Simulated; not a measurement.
# Which axis? Three views of MgCd₃

MgCd₃ in the hexagonal space group P6₃/mmc; a = 6.121 Å and c = 4.778 Å. This is the relaxed structure, by PBEsol with D3(BJ) dispersion.

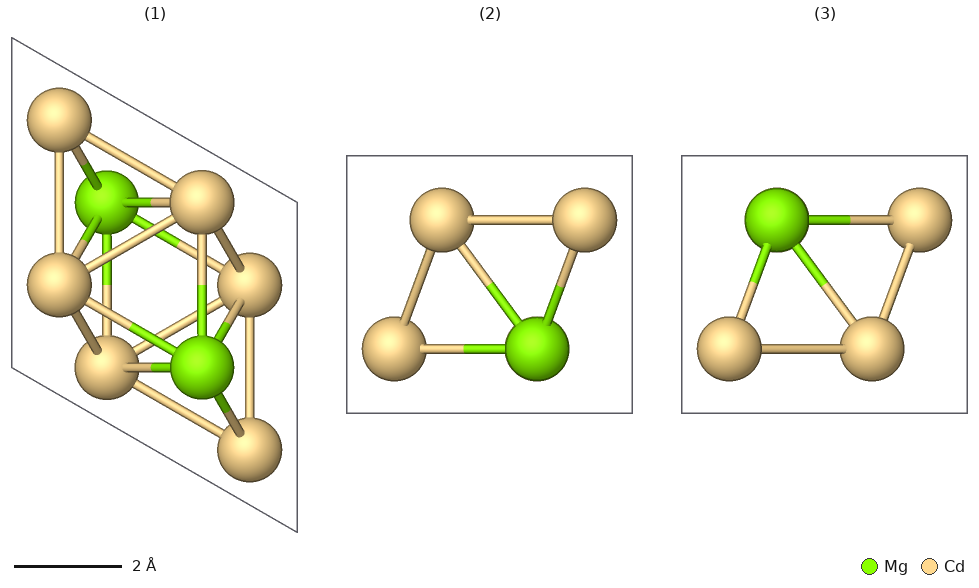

## Questions

1. Which panel looks down c?

## Answers

1. Panel (1). Down c the outline of a hexagonal cell is a rhombus with angles of 60° and 120°, 6.12 Å on a side. The other two show rectangles of 5.30 by 4.78 Å, since a and b make an angle of 120° and so one of them is seen foreshortened.

Atoms that lie behind one another merge in such a view: the 8 balls drawn show at 4 places down a, 4 places down b and 8 places down c.

Cost of the run (cell relaxation, PBEsol+D3(BJ), MgCd3, 8 atoms, k-mesh 6×6×6, cutoff 420 eV): 73 s of wall time on 4 threads of Arm Neoverse V1, shared host.
